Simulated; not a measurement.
# BeSe: what strain does to the gap

BeSe (space group F4̄3m, No. 216), with a = 5.181 Å. The crystal was stretched or squeezed along [110] and left free in the directions perpendicular to that; bands by Quantum ESPRESSO with PBE. The gap is that between the band edges, searched over the whole zone.

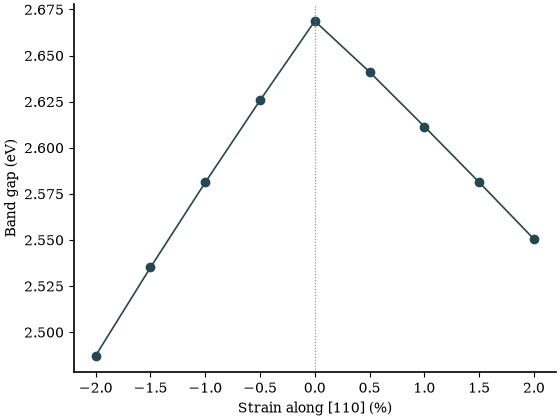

Strain of either sign narrows the gap from its 2.67 eV at rest: compression by 86 meV per percent, stretching by 55 meV per percent, taken from the steps next to rest. The kink at zero comes from the cubic symmetry: levels that coincide at rest part under strain, and one of them always moves into the gap. Gaps from PBE tend to fall short of measured ones. Spin–orbit coupling is left out.

Unless a measurement is named, the values are calculated.

Measured cost of this study's runs, whether or not they are used above (Quantum ESPRESSO's pw.x, PBE, BeSe, 2 atoms, cutoff 45 Ry), all on 4 MPI ranks of Arm Neoverse V1, shared host:

| run | k-mesh | dense mesh | runs | wall time |
| --- | --- | --- | --- | --- |
| SCF | 6×6×6 | – | 3 | 2 to 2.6 s each |
| cell relaxation | 6×6×6 | – | 1 | 8.7 s |
| relaxation of atoms | 6×6×6 | – | 17 | 3.9 to 11 s each |
| states at fixed density | 8×8×8 | 8×8×8 | 9 | 9.4 to 9.7 s each |
| bands at fixed density | – | – | 18 | 5.7 to 16 s each |

Each time is that of one step. Some steps read the files of earlier runs, which need not all be listed here.

[This study's Quantum ESPRESSO runs used version 7.5.]
